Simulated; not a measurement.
**Single-point calculation, with input and output: WSeS (part 1 of 2)**

The run: single-point calculation of WSeS (P3m1, 6 atoms in the cell). Method and program: DFT, r2SCAN, plane waves, PAW, spin-polarised.

The structure derives from a Materials Project entry.

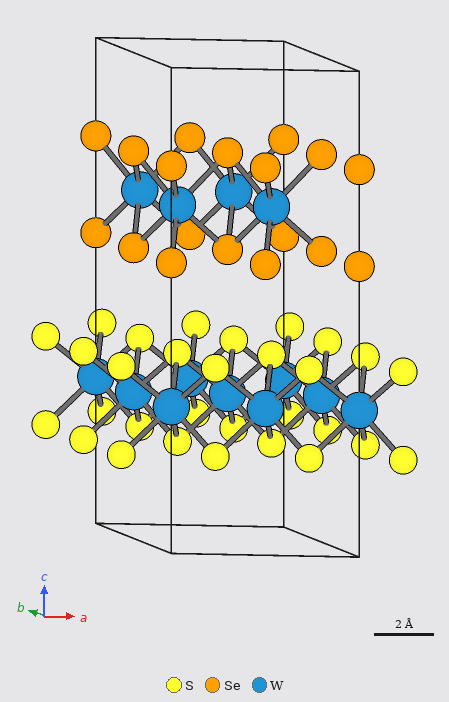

The structure (ball-and-stick view of the 2 × 2 repeat of the cell, with the vacuum cut short, seen slightly off an axis; bonded neighbours outside the cell are drawn too). An atom can appear more than once, as a periodic image.

### The input
```yaml
crystal:
  lattice:
    - [3.244608440065, -2.886747916044e-11, 0.0]
    - [-1.622304220008, 2.809913334444, 0.0]
    - [0.0, 0.0, 23.2849624539]
  atoms:
    - { symbol: S, position: [0.3333333333333, 0.6666666666667, 0.0909231347] }
    - { symbol: S, position: [0.3333333333333, 0.6666666666667, 0.223107031] }
    - { symbol: Se, position: [0.0, -3.700743415525e-17, 0.5172997538] }
    - { symbol: Se, position: [0.0, -3.700743415525e-17, 0.3724040731] }
    - { symbol: W, position: [0.0, -3.700743415525e-17, 0.1569957735], spin: 2.0 }
    - { symbol: W, position: [0.3333333333333, 0.6666666666667, 0.4448742238], spin: 2.0 }
basis:
  ecutwfc: "29.4 Ry"
  ecutrho_ratio: 4
kpoints:
  mp_grid: { grid: [8, 8, 1] }
hamiltonian:
  xc: r2scan
scf:
  occupations: { method: gaussian, width: 0.05 }
output:
  forces: true
  stress: true
  write_density: true
  write_potential: true
  elf: true
  volumetric_format: npy
magnetization:
  spin_polarized: true
```

Launched with:
```bash
dft run input.yaml --threads 4 --pin off --max-ram 7168MiB --backend cpu --events-out ev --progress --plain --runs-dir out
```

### The program's output
```
Warning: basis.ecutwfc = 400.00737781602356 eV is below the records' recommended 500 eV, and the density's cutoff is lower with it unless basis.ecutrho_ratio is high enough to keep the records' density cutoff: compare with a run at a higher cutoff
Warning: basis.ecutrho_ratio = 4 (ecutrho = 1600.0295112640943 eV) is below the records' recommended 2000 eV
Engine: dft, aarch64-unknown-linux-gnu
Pseudopotentials: kind: paw
Pseudopotential: S, paw, valence charge 6, recommended cutoff 500 eV (meta_gga), S.paw
Pseudopotential: Se, paw, valence charge 16, recommended cutoff 500 eV (meta_gga), Se.paw
Pseudopotential: W, paw, valence charge 14, recommended cutoff 500 eV (meta_gga), W.paw
Functional definition: r2SCAN
  parameter k0 = 0.174
  parameter k1 = 0.065
  parameter a1 = 4.9479
  exchange = r2scan_x(k0 = k0, k1 = k1, a1 = a1)
  correlation = r2scan_c
Crystal: 6 atoms, lattice volume = 212.291 Å³
Basis set: ecut = 400.00737781602356 eV, 3819 PW (Γ), exchange–correlation on 96×96×640 points (64 copies of the dense FFT grid, shifted against one another)
Bands: 46, of which v1, the nominal top of the filled ones, is band 36 counted from 1 (35 counted from 0)
Symmetry: 6 space group operations
Space group: P3m1 (ITA 156), of the structure as read, at distance tolerance 6.0e-5 Å
Magnetic group: BNS 156.49 (UNI 1279), of the structure as read, at distance tolerance 6.0e-5 Å
k-points: 10 of 64 (time reversal used)
Non-local potential: S, projectors of the file, l = 0: 2, l = 1: 2, l = 2: 2
Non-local potential: Se, projectors of the file, l = 0: 2, l = 1: 2, l = 2: 3, l = 3: 1
Non-local potential: W, projectors of the file, l = 0: 3, l = 1: 2, l = 2: 2, l = 3: 1
PAW form: soft (Blöchl's): semilocal exchange-correlation on the pseudo side does not see the compensation charge
PAW frozen core: S, regenerated for the run's functional (the file was generated under x = pbe(κ = 0.804, μ = 0.2195149727645171), c = pbe(β = 0.06672455060314922))
PAW frozen core: Se, regenerated for the run's functional (the file was generated under x = pbe(κ = 0.804, μ = 0.2195149727645171), c = pbe(β = 0.06672455060314922))
PAW frozen core: W, regenerated for the run's functional (the file was generated under x = pbe(κ = 0.804, μ = 0.2195149727645171), c = pbe(β = 0.06672455060314922))
PAW one-centre angular grid: S, 302 points (default); XC on 160 Gauss nodes
PAW one-centre angular grid: Se, 590 points (default); XC on 160 Gauss nodes
PAW one-centre angular grid: W, 590 points (default); XC on 160 Gauss nodes
Starting moments: Σ|m| = 4 μB on 2 of 6 sites
Initial wavefunctions: pseudopotential atomic-orbital guess
Functional: x = r2scan, c = r2scan; τ floored in thin density (d = 2e-4 eV/Å³)
iter 1 solved again at ethr=2.69e-3 eV; its pass at ethr=3.10e-3 eV (dr2=1.94e0 eV) is discarded
SCF iter   1: F=—  HF=-33564.711034 eV  |F-HF|=—  |Δ(HF+E_count)|=         —  Δρ=2.67e-2 (↑2.67e-2 ↓2.14e-2)  dr2=2.06e0  dr2_τ=1.35e-1  dr2_m=7.18e-1  M=0.187 μB ∫|m|=2.253 μB  β_m=0.31  ethr=2.69e-3  ⟨swp⟩=2.3  Hψ=5977  notcnv=0
Mixer restart at iter 1: flushing history
preconditioner: auto → Resta (q_TF=auto, 2.278 Å⁻¹)  ε∞=3.4  [insulator: Δε(μ)=0.097 eV  Ē_g=9.948 eV  σ=0.050 eV  W_gap=0.78  n_scr=34 (ndim 8)  ℏωp=15.3 eV  f_vac=0.435  D(μ)=0.91/eV (n_scr^D=6)  ε∞_Penn≈3.4  vacuum switching on, ρ_ref=7.2e-3 e/Å³]
spin=Collinear: Resta preconditioning applied to the charge; magnetization (m = ρ↑ − ρ↓) channel mixes plain (no charge-response kernel on spin).
SCF iter   2: F=—  HF=-33565.124999 eV  |F-HF|=—  |Δ(HF+E_count)|=   4.14e-1  Δρ=1.94e-2 (↑1.94e-2 ↓1.62e-2)  dr2=8.77e-1  dr2_τ=1.07e-2  dr2_m=4.22e-1  M=0.081 μB ∫|m|=1.968 μB  β_m=0.30  ethr=2.69e-3  ⟨swp⟩=2.9  Hψ=1511  notcnv=0  κ⁻¹=1.0e0(r=1)
preconditioner: auto → LDOS  [metal: Δε(μ)=0.038 eV  Ē_g=9.828 eV  σ=0.050 eV  W_gap=0.39  n_scr=34 (ndim 8)  ℏωp=15.3 eV  f_vac=0.435  D(μ)=2.14/eV (n_scr^D=10)]
spin=Collinear: LDOS preconditioning applied to the charge; magnetization (m = ρ↑ − ρ↓) channel mixes plain (no charge-response kernel on spin).
SCF iter   3: F=—  HF=-33566.258894 eV  |F-HF|=—  |Δ(HF+E_count)|=    1.13e0  Δρ=8.72e-3 (↑8.72e-3 ↓8.18e-3)  dr2=1.06e-1  dr2_τ=2.06e-3  dr2_m=1.04e-1  M=0.000 μB ∫|m|=1.384 μB  β_m=0.30  ethr=1.22e-3  ⟨swp⟩=3.0  Hψ=1686  notcnv=0  defer=38  κ⁻¹=1.2e-1(r=2)
SCF iter   4: F=—  HF=-33566.856328 eV  |F-HF|=—  |Δ(HF+E_count)|=         —  Δρ=6.88e-3 (↑6.34e-3 ↓6.88e-3)  dr2=1.88e-2  dr2_τ=2.04e-3  dr2_m=7.89e-2  M=0.000 μB ∫|m|=0.574 μB  β_m=0.30  ethr=1.48e-4  ⟨swp⟩=2.4  Hψ=1567  notcnv=0  defer=52  κ⁻¹=1.2e-1(r=2)
SCF iter   5: F=—  HF=-33566.873105 eV  |F-HF|=—  |Δ(HF+E_count)|=   1.68e-2  Δρ=4.63e-3 (↑4.57e-3 ↓4.63e-3)  dr2=6.00e-3  dr2_τ=2.81e-4  dr2_m=3.94e-2  M=0.000 μB ∫|m|=0.457 μB  β_m=0.30  ethr=2.61e-5  ⟨swp⟩=2.1  Hψ=1695  notcnv=0  defer=51  κ⁻¹=1.7e-2(r=3)
SCF iter   6: F=—  HF=-33566.892298 eV  |F-HF|=—  |Δ(HF+E_count)|=   1.92e-2  Δρ=2.67e-3 (↑2.36e-3 ↓2.67e-3)  dr2=7.09e-3  dr2_τ=1.78e-4  dr2_m=1.21e-2  M=0.000 μB ∫|m|=0.285 μB  β_m=0.30  ethr=8.33e-6  ⟨swp⟩=3.0  Hψ=1970  notcnv=0  defer=51  κ⁻¹=1.6e-2(r=4)
SCF iter   7: F=—  HF=-33566.898809 eV  |F-HF|=—  |Δ(HF+E_count)|=   6.51e-3  Δρ=1.36e-3 (↑1.29e-3 ↓1.36e-3)  dr2=2.27e-3  dr2_τ=4.20e-5  dr2_m=3.20e-3  M=0.000 μB ∫|m|=0.166 μB  β_m=0.30  ethr=8.33e-6  ⟨swp⟩=2.1  Hψ=1703  notcnv=0  defer=51  κ⁻¹=3.8e-3(r=5)
SCF iter   8: F=—  HF=-33566.901829 eV  |F-HF|=—  |Δ(HF+E_count)|=   3.02e-3  Δρ=9.06e-4 (↑9.06e-4 ↓8.73e-4)  dr2=5.57e-4  dr2_τ=1.45e-5  dr2_m=1.37e-3  M=0.000 μB ∫|m|=0.114 μB  β_m=0.30  ethr=3.15e-6  ⟨swp⟩=2.1  Hψ=1315  notcnv=0  defer=51  κ⁻¹=5.8e-4(r=6)
SCF iter   9: F=—  HF=-33566.905357 eV  |F-HF|=—  |Δ(HF+E_count)|=   3.53e-3  Δρ=2.35e-4 (↑2.35e-4 ↓2.02e-4)  dr2=7.76e-5  dr2_τ=2.56e-6  dr2_m=7.17e-5  M=0.000 μB ∫|m|=0.035 μB  β_m=0.30  ethr=7.74e-7  ⟨swp⟩=3.0  Hψ=1973  notcnv=0  defer=51  κ⁻¹=1.3e-4(r=7)
SCF iter  10: F=—  HF=-33566.905546 eV  |F-HF|=—  |Δ(HF+E_count)|=   1.89e-4  Δρ=1.32e-4 (↑1.32e-4 ↓1.24e-4)  dr2=1.79e-5  dr2_τ=6.72e-7  dr2_m=2.50e-5  M=0.000 μB ∫|m|=0.018 μB  β_m=0.30  ethr=1.08e-7  ⟨swp⟩=3.2  Hψ=1911  notcnv=0  defer=50  κ⁻¹=2.3e-5(r=8)
SCF iter  11: F=—  HF=-33566.905663 eV  |F-HF|=—  |Δ(HF+E_count)|=   1.16e-4  Δρ=7.87e-5 (↑7.87e-5 ↓7.76e-5)  dr2=5.42e-6  dr2_τ=2.46e-7  dr2_m=9.91e-6  M=0.000 μB ∫|m|=0.011 μB  β_m=0.30  ethr=2.49e-8  ⟨swp⟩=2.9  Hψ=1823  notcnv=0  defer=50  κ⁻¹=1.8e-5(r=8)
SCF iter  12: F=—  HF=-33566.905729 eV  |F-HF|=—  |Δ(HF+E_count)|=   6.68e-5  Δρ=3.10e-5 (↑2.66e-5 ↓3.10e-5)  dr2=6.00e-7  dr2_τ=2.41e-8  dr2_m=1.42e-6  M=0.000 μB ∫|m|=0.004 μB  β_m=0.30  ethr=7.52e-9  ⟨swp⟩=3.0  Hψ=1962  notcnv=0  defer=50  κ⁻¹=3.8e-5(r=8)
SCF iter  13: F=—  HF=-33566.905737 eV  |F-HF|=—  |Δ(HF+E_count)|=   7.36e-6  Δρ=1.62e-5 (↑1.41e-5 ↓1.62e-5)  dr2=1.86e-7  dr2_τ=7.12e-9  dr2_m=3.78e-7  M=0.000 μB ∫|m|=0.002 μB  β_m=0.30  ethr=8.33e-10  ⟨swp⟩=3.4  Hψ=2011  notcnv=0  defer=50  κ⁻¹=1.1e-5(r=8)
SCF iter  14: F=—  HF=-33566.905739 eV  |F-HF|=—  |Δ(HF+E_count)|=   1.80e-6  Δρ=7.32e-6 (↑6.42e-6 ↓7.32e-6)  dr2=3.36e-8  dr2_τ=1.34e-9  dr2_m=7.86e-8  M=0.000 μB ∫|m|=0.001 μB  β_m=0.30  ethr=2.59e-10  ⟨swp⟩=3.0  Hψ=1911  notcnv=0  defer=50  κ⁻¹=1.5e-6(r=8)
SCF iter  15: F=—  HF=-33566.905739 eV  |F-HF|=—  |Δ(HF+E_count)|=   3.86e-7  Δρ=2.94e-6 (↑2.89e-6 ↓2.94e-6)  dr2=5.70e-9  dr2_τ=3.34e-10  dr2_m=1.40e-8  M=0.000 μB ∫|m|=0.000 μB  β_m=0.30  ethr=4.66e-11  ⟨swp⟩=3.0  Hψ=1973  notcnv=0  defer=50  κ⁻¹=3.4e-6(r=8)
SCF iter  16: F=—  HF=-33566.905739 eV  |F-HF|=—  |Δ(HF+E_count)|=   7.22e-8  Δρ=1.67e-6 (↑1.60e-6 ↓1.67e-6)  dr2=1.63e-9  dr2_τ=6.41e-11  dr2_m=4.59e-9  M=0.000 μB ∫|m|=0.000 μB  β_m=0.30  ethr=7.92e-12  ⟨swp⟩=3.0  Hψ=1853  notcnv=0  defer=50  κ⁻¹=1.3e-6(r=8)
SCF iter  17: F=—  HF=-33566.905739 eV  |F-HF|=—  |Δ(HF+E_count)|=   2.60e-8  Δρ=7.19e-7 (↑6.00e-7 ↓7.19e-7)  dr2=4.01e-10  dr2_τ=1.37e-11  dr2_m=7.35e-10  M=0.000 μB ∫|m|=0.000 μB  β_m=0.30  ethr=2.26e-12  ⟨swp⟩=3.1  Hψ=1978  notcnv=0  defer=50  κ⁻¹=5.1e-6(r=8)
SCF iter  18: F=—  HF=-33566.905739 eV  |F-HF|=—  |Δ(HF+E_count)|=   2.90e-9  Δρ=4.47e-7 (↑3.70e-7 ↓4.47e-7)  dr2=2.77e-10  dr2_τ=6.15e-12  dr2_m=2.77e-10  M=0.000 μB ∫|m|=0.000 μB  β_m=0.30  ethr=1.00e-12  ⟨swp⟩=2.9  Hψ=1421  notcnv=0  defer=50  κ⁻¹=1.1e-5(r=8)
SCF iter  19: F=-33566.905739 eV  HF=-33566.905739 eV  |F-HF|=5.82e-11  |Δ(HF+E_count)|=   1.13e-9  Δρ=2.03e-7 (↑2.03e-7 ↓1.99e-7)  dr2=1.04e-10  dr2_τ=2.47e-12  dr2_m=6.13e-11  M=0.000 μB ∫|m|=0.000 μB  ethr=1.00e-12  ⟨swp⟩=15.2  Hψ=6319  notcnv=0
SCF 1 converged in 19 iterations: F = -33566.905739 eV  dr2 = 1.04e-10
  greatest PAW one-centre occupation: 1.000 electrons in one spin orbital (limit 2), on the Se atom at site 2 (counted from 0), in its partial waves of l = 2
```

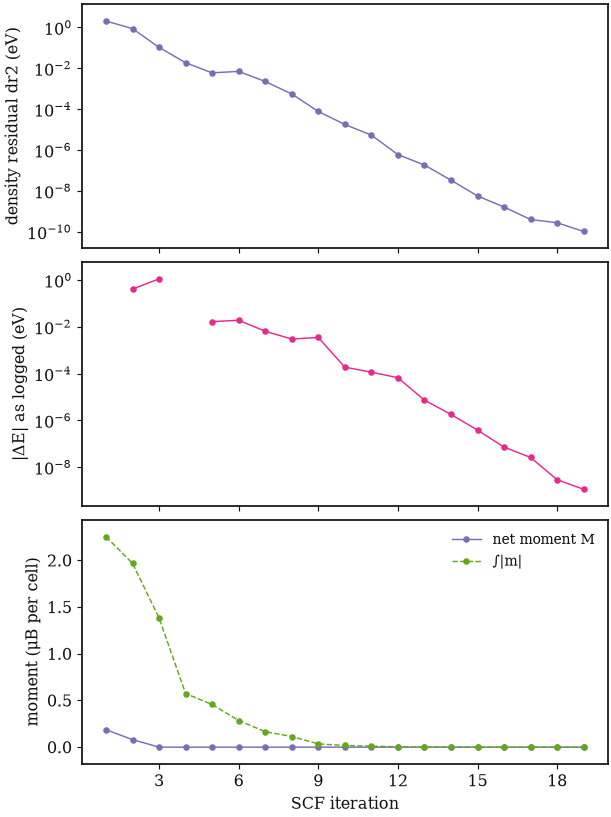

Convergence of the self-consistent field: density residual dr2, size of the energy change and magnetic moment against the SCF iteration. The residual falls almost steadily, with no more than small rises. The net moment goes from 0.2 to 0.0 μB per cell, and ∫|m| falls to zero.

Run time: the run behind this (6 atoms in its input) took 20 s of wall time on 4 threads of Arm Neoverse V2, with a peak memory of 0.89 GiB. The host was shared with other jobs. The program was a development build.
